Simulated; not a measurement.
# Charge state +1 of I_C in SiC (F-43m), part 2 of 2

Wanted: the geometry of I_C at charge +1 in SiC (F-43m), and the states that it brings. We take a cell of 54 host atoms with 1 C taken out and 1 I put in.

Plane-wave PAW DFT, r2SCAN; relaxation and single points of a defect supercell at fixed charge in a uniform background.

So far: Set-up; Relaxation, r2SCAN.

### Step 2. Relaxation, r2SCAN (continued)

Level of this step: plane-wave PAW DFT, r2SCAN; relaxation of all atoms of a defect supercell at fixed charge in a uniform background; PAW set soft_1.

Relaxation path:

| step | energy less that of the first step (eV) | largest force component (eV/Å) |
| --- | --- | --- |
| 1 | 0.0000 | 18.3204 |
| 2 | -13.1201 | 8.0531 |
| 3 | -19.8531 | 2.6954 |
| 4 | -21.1492 | 0.3572 |
| 5 | -21.1777 | 0.3135 |
| 6 | -21.2036 | 0.0448 |
| 7 | -21.2042 | 0.0420 |
| 8 | -21.2044 | 0.0144 |
| 9 | -21.2046 | 0.0188 |
| 10 | -21.2051 | 0.0573 |
| 11 | -21.1842 | 0.3665 |
| 12 | -21.2057 | 0.0697 |
| 13 | -21.2064 | 0.0798 |
| 14 | -21.2072 | 0.0884 |
| 15 | -21.0130 | 0.8889 |
| 16 | -21.2086 | 0.0646 |
| 17 | -21.1928 | 0.2093 |
| 18 | -21.2049 | 0.2223 |
| 19 | -21.2110 | 0.0260 |
| 20 | -21.2108 | 0.0557 |
| 21 | -21.2112 | 0.0104 |
| 22 | -21.2113 | 0.0059 |

Relaxation steps 11, 15, 17, 18, 20 were tried and not accepted.

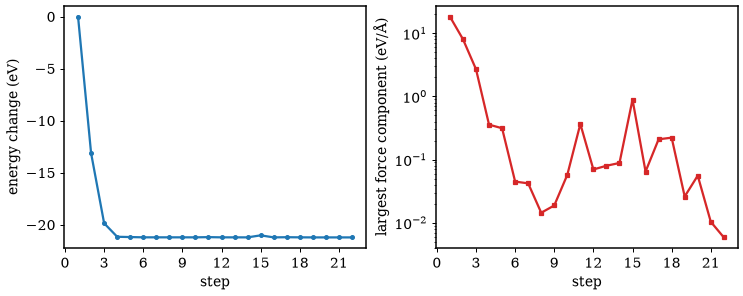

Energy and largest force along the relaxation.

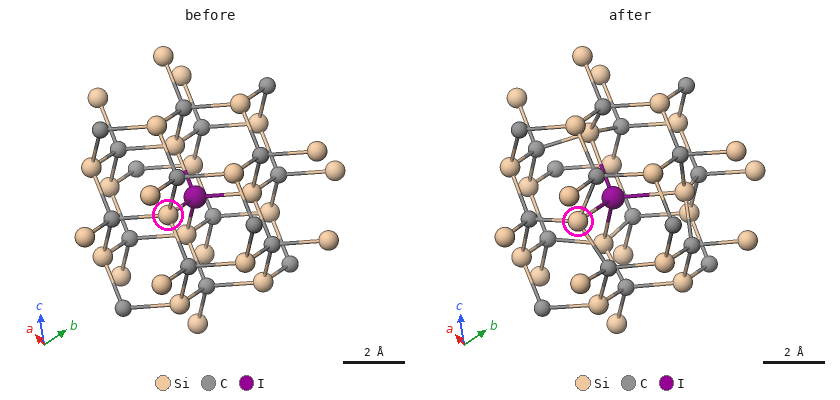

Before and after: the atoms that start within 5 Å of the centre. Si45, which moves most, is ringed if it is among them.

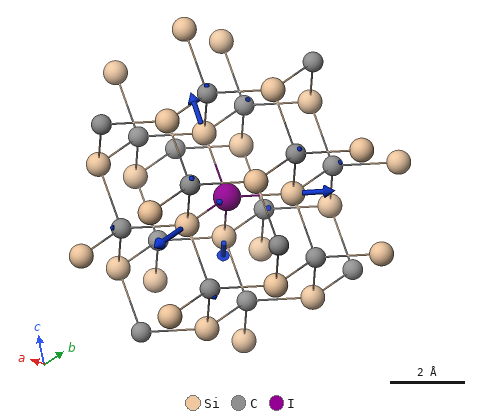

Displacements in the relaxation from the typed sites near the centre, exaggerated, the mean shift taken out; the longest in the cell stands for 0.65 Å.

The atoms that moved most (Å, from the sites as typed, ahead of the random displacement, the mean shift of all atoms taken out):

| atom | dx | dy | dz | length |
| --- | --- | --- | --- | --- |
| Si45 | -0.379 | 0.377 | 0.377 | 0.654 |
| Si27 | -0.260 | -0.277 | -0.277 | 0.470 |
| Si33 | 0.276 | -0.276 | 0.258 | 0.468 |
| Si29 | 0.276 | 0.257 | -0.276 | 0.467 |
| I28 | -0.043 | 0.046 | 0.046 | 0.077 |
| C46 | 0.041 | 0.027 | 0.027 | 0.056 |
| C40 | -0.026 | 0.031 | -0.039 | 0.056 |
| C44 | -0.026 | -0.039 | 0.031 | 0.056 |

The largest force component ends at 0.0059 eV/Å, within the tolerance of 0.02 eV/Å. The energy fell by 21.21 eV, counted from the randomly displaced start.

Neighbours of I28 at the end:

| atom | distance (Å) |
| --- | --- |
| Si29 | 2.380 |
| Si33 | 2.380 |
| Si27 | 2.386 |
| Si45 | 2.463 |
| C46 | 3.056 |
| C44 | 3.060 |
| C40 | 3.060 |
| C34 | 3.118 |
| C30 | 3.118 |
| C32 | 3.118 |
| C24 | 3.119 |
| C26 | 3.120 |
| C22 | 3.121 |

Among the atoms that came to bonding distance: Si45–Si3 2.55 Å (from 3.08); Si45–Si7 2.55 Å (from 3.08); Si45–Si9 2.54 Å (from 3.08).

### Step 3. Single point on the relaxed structure

This run also reports how far each state near the gap is spread.

File qp1.point/input.yaml:

```yaml
crystal:
  checkpoint: "../qp1.relax.run"
  host: checkpoint
total_charge: 1
basis:
  ecutwfc: 500
  xc_grid: 2
hamiltonian:
  xc: r2scan
  pseudopotentials: { kind: paw, paw: { folder: soft_1 } }
kpoints:
  mp_grid: { grid: [2, 2, 2], shift: [0.5, 0.5, 0.5] }
scf:
  occupations: { method: fixed }
  max_iter: 80
output:
  forces: true
  eigenvalues: true
  charged_corrections:
    epsilon: 7.06
    static_epsilon: 10.43
    defect_position: [0.416667, 0.416667, 0.416667]
  eigenstates: { localisation: true }
  populations: true
  band_densities: [{ bands: [v1, v1] }, { bands: [c1, c1] }]
  write_density: true
  write_potential: true
  volumetric_format: npy
checkpoint:
  read: "../qp1.relax.run"
  write: "../qp1.point.run"
  compress: false
  write_wavefunctions: false
  write_every: 100000
```

Launch:

```sh
dft run input.yaml --threads 4 --pin off --max-ram 7536MiB --backend cpu --events-out ev --progress --plain --runs-dir out
```

Numbers of over 12 decimals in the logs are rounded to 6 here.

Output:

```text
[...]
crystal.checkpoint: the structure is that of <dir>, a `relax` run, at its step 22: its result, under r2scan at a charge of 1 e; 54 atoms read, 0 with a starting moment; crystal.structure_sha256 for this input is
[...]
Crystal: 54 atoms, lattice volume = 558.142 Å³
Basis set: ecut = 500 eV, 14163 PW (Γ), exchange–correlation on 144×144×144 points (8 copies of the dense FFT grid, shifted against one another)
Bands: 168, of which v1, the nominal top of the filled ones, is band 114 counted from 1 (113 counted from 0)
Symmetry: 1 space group operations
[...]
k-points: 4 of 8 (time reversal used)
[...]
SCF iter   1: F=—  HF=-31344.154240 eV  |F-HF|=—  |Δ(HF+E_count)|=         —  Δρ=1.88e-6  dr2=1.72e-8  dr2_τ=2.00e-10  ethr=2.40e-11  ⟨swp⟩=3.0  Hψ=1586  notcnv=0
[...]
SCF iter   2: F=-31344.154240 eV  HF=-31344.154240 eV  |F-HF|=6.17e-9  |Δ(HF+E_count)|=   9.06e-9  Δρ=1.24e-6  dr2=7.74e-9  dr2_τ=6.58e-11  ethr=7.56e-12  ⟨swp⟩=8.8  Hψ=3593  notcnv=0
SCF 1 converged in 2 iterations: F = -31344.154240 eV  dr2 = 7.74e-9
[...]
SCF converged after 2 iterations
Free energy (F): -31344.154240 eV
[...]
Internal energy: -31344.154240 eV  (E = F + TS)
E sigma→0 (E₀):  -31344.154240 eV
Fermi energy:    11.651545 eV
[...]
--- Forces (eV/Å), atoms counted from 1 ---
  atom   1  Si    -0.00002300     0.00074870    -0.00007182
  atom   2  C      0.00114194     0.00009909     0.00053948
  [... 19 atoms left out ...]
  atom  22  C      0.00154569    -0.00059134     0.00031263
  [... 3 atoms left out ...]
  atom  26  C      0.00188637     0.00096189     0.00020010
  atom  27  Si    -0.00450365    -0.00361048    -0.00287446
  atom  28  I     -0.00019022    -0.00444395    -0.00580520
  atom  29  Si    -0.00094930    -0.00268423     0.00065909
  [... 2 atoms left out ...]
  atom  32  C      0.00230554    -0.00073452     0.00104869
  atom  33  Si    -0.00259398     0.00109399    -0.00423738
  atom  34  C      0.00125281    -0.00030458     0.00170924
  [... 9 atoms left out ...]
  atom  44  C      0.00118876     0.00004722    -0.00214734
  atom  45  Si     0.00041220     0.00009027     0.00059957
  [... 9 atoms left out ...]
  max |Σ_I F_I| component: 2.08e-3 eV/Å
--- Charged-cell corrections in eV (Makov–Payne, q = +1.000 e, ε = 7.060 of the electrons, 10.430 with the ions) ---
[...]
E_corr1          = +0.357746  (monopole, q²α_M/2εL)
  F Makov-Payne    = n/a  (the rows are of the electrons' constant alone; dft place-levels tells what screens the charge)
[...]
--- Band table (eV) ---
[...]
[... further k-points left out ...]
--- Löwdin populations: 54 sites ---
  site symbol       q [e]
     0     Si      2.9382
     1      C      4.9652
  [... 19 atoms left out ...]
    21      C      4.9718
  [... 3 atoms left out ...]
    25      C      4.9718
    26     Si      3.0772
    27      I     16.1761
    28     Si      3.0766
  [... 2 atoms left out ...]
    31      C      4.9731
    32     Si      3.0766
    33      C      4.9732
  [... 9 atoms left out ...]
    43      C      4.9767
    44     Si      3.1767
  [... 9 atoms left out ...]
  spilling = 0.011046 (of n_electrons = 228.000000)
--- Band densities, each state counted as filled ---
  window                                       electrons  max residual (eV)  cut levels
  bands: [v1, v1]                               2.000000             3.2e-9           0
  bands: [c1, c1]                               2.000000             4.1e-5           0
```

Wall time 26 s (4 threads of Arm Neoverse V1, shared host); peak memory 2.5 GiB; 1.7 min of CPU time.

States next to the filling edge at the first k-point, on the run's own zero (eigenstates.tsv). The participation number counts the atoms that a state is spread over, of 54; bands count from 0.

| spin | band | energy (eV) | occupation | participation | largest share on | share |
| --- | --- | --- | --- | --- | --- | --- |
| both | 108 | 9.184 | 2.00 | 35.0 | C46 | 0.07 |
| both | 109 | 9.363 | 2.00 | 37.9 | I28 | 0.05 |
| both | 110 | 9.418 | 2.00 | 32.2 | I28 | 0.07 |
| both | 111 | 9.838 | 2.00 | 39.9 | C24 | 0.04 |
| both | 112 | 9.870 | 2.00 | 35.1 | I28 | 0.06 |
| both | 113 | 11.652 | 2.00 | 16.1 | Si45 | 0.20 |
| both | 114 | 12.136 | 0.00 | 33.9 | Si33 | 0.07 |
| both | 115 | 12.353 | 0.00 | 31.3 | Si29 | 0.08 |
| both | 116 | 12.979 | 0.00 | 28.1 | Si27 | 0.12 |
| both | 117 | 13.303 | 0.00 | 43.8 | I28 | 0.04 |
| both | 118 | 13.321 | 0.00 | 41.5 | I28 | 0.05 |

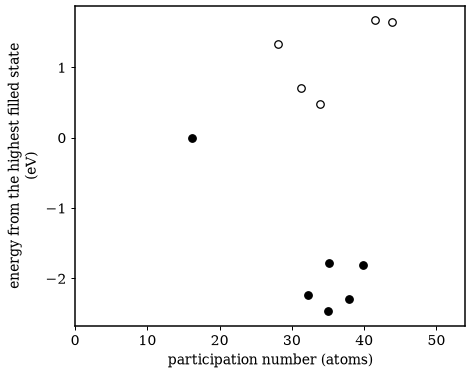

States next to the filling edge at the first k-point: energy against spread. Filled marks are occupied, open marks empty.

Under r2SCAN at the first k-point of a 2×2×2 shifted mesh, the highest filled state is spread over 16 of 54 atoms, and the lowest empty one, 0.48 eV above it, is spread over 34 of 54 atoms.

Löwdin populations of the atoms near the centre, and their excess over far atoms of the same element, which can also hold differences between inequivalent host sites (the log counts sites from 0):

| atom | distance from the centre (Å) | electrons | excess |
| --- | --- | --- | --- |
| I28 | 0.08 | 16.176 | - |
| Si33 | 2.35 | 3.077 | 0.129 |
| Si27 | 2.35 | 3.077 | 0.130 |
| Si29 | 2.36 | 3.077 | 0.129 |
| Si45 | 2.54 | 3.177 | 0.229 |
| C26 | 3.11 | 4.972 | 0.004 |
| C32 | 3.11 | 4.973 | 0.005 |
| C22 | 3.12 | 4.972 | 0.004 |

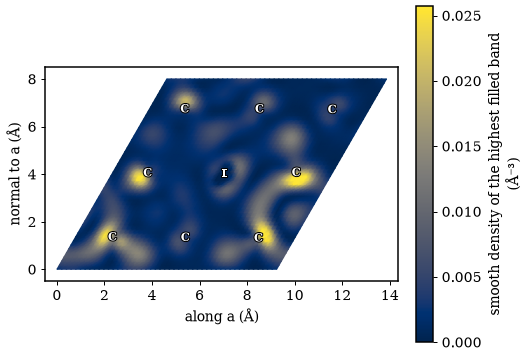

Smooth density of the highest filled band in the ac plane at fractional y = 0.417, through the centre, with atoms of C and I within 0.45 Å of it.

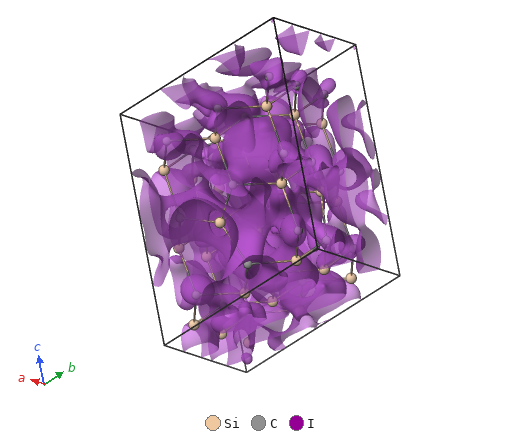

Surface of smooth density of the highest filled band = 0.0033 Å⁻³, which holds about 70 % of the integral of its size.

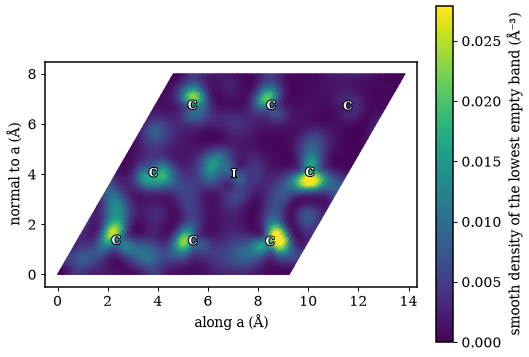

Smooth density of the lowest empty band in the ac plane at fractional y = 0.417, through the centre, with atoms of C and I within 0.45 Å of it.

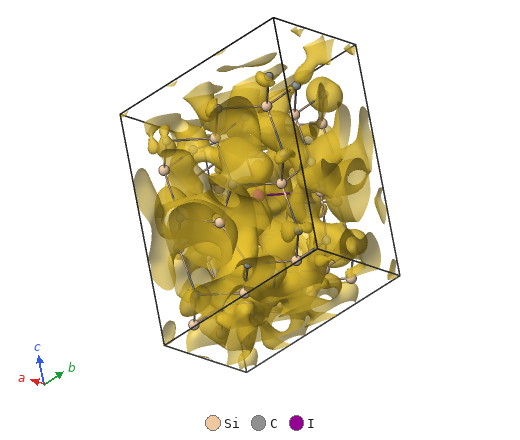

Surface of smooth density of the lowest empty band = 0.0034 Å⁻³, which holds about 70 % of the integral of its size.

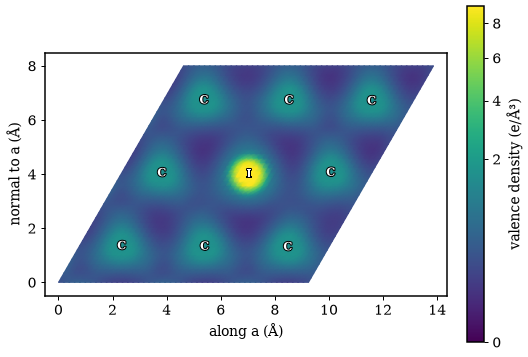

Valence density in the ac plane at fractional y = 0.417, through the centre, with atoms of C and I within 0.45 Å of it. It is the smooth field of the valence electrons, not physical close to the nuclei. The colour scale is stretched toward low values.

From the caveats of place-levels on the r2SCAN run of this state at a 2×2×2 shifted mesh, each cut to its opening words:

- charge +1: it parts from the run at its places by a charge that spreads by about 2 Å along one vector (1.3 Å or more is wide), by its potential at epsilon 7.06, taken for [...]
- charge +1: its alignment with the host at atomic sites is doubtful: the mean over the far sites moves by -0.0893 eV from their farther parts to their nearer, more than [...]

### Step 4. Results

* charge: +1
* total moment: none, the run has no spin polarisation
* energy gained in the first finished relaxation of this state as set up: 21.21 eV, from the randomly displaced start
* largest displacement from the ideal sites: 0.65 Å
* neighbours of I28: Si 2.38, Si 2.38, Si 2.39, Si 2.46, C 3.06, C 3.06, C 3.06, C 3.12, C 3.12, C 3.12, C 3.12 Å
* move of I28 off its site: 0.08 Å
* highest filled state at the first k-point: spread over 16 of 54 atoms
* lowest empty state at the first k-point: 0.48 eV above it, spread over 34 of 54 atoms

**Reading.** At charge +1 the cell relaxes by 21.21 eV from its start (a figure that depends in part on that start) in its first finished relaxation; after the last one (r2SCAN) atoms stand up to 0.65 Å from the ideal sites; at the first k-point the highest filled state is spread over 16 of 54 atoms and the lowest empty one lies 0.48 eV above it. place-levels (r2SCAN) holds charge +1 at 0 μB (lowest) and 2 μB (0.43 eV over the lowest), and puts (+2/+1) at 1.16 eV and (+1/0) at 1.95 eV (with band filling) (no change of the lowest state) above the valence top, with a gap of 1.71 eV. The energy fell by 21.211 eV from the randomly displaced start; against the sites as typed, Si45 ends farthest off, by 0.65 Å, once the mean shift is taken out. Against a neutral run at the same places, place-levels reads the difference in charge as wide (1.96 Å where it is widest against the cell, wide from 1.31 Å); the carrier so read can be that of either run. What this leaves open: r2SCAN makes the gap too small and tends to spread out bound carriers; spin–orbit coupling, which can matter with heavy atoms, is left out.

[Logs are printed without paths, hosts, clocks, repeated set-up lines and the standing remarks that a program may print on its own settings, such as how far it seeks lower states.]

[Hosts, paths, dates, database ids (printed as entryN), source tags and the programs' standing remarks are cut or masked in the printed files.]

[A defect's name tells the site on which it was built; relaxed atoms can leave that site.]

[For some hosts the program warned that the k-mesh of the response run may be too coarse for force constants and the static dielectric constant; such warnings are not shown here.]
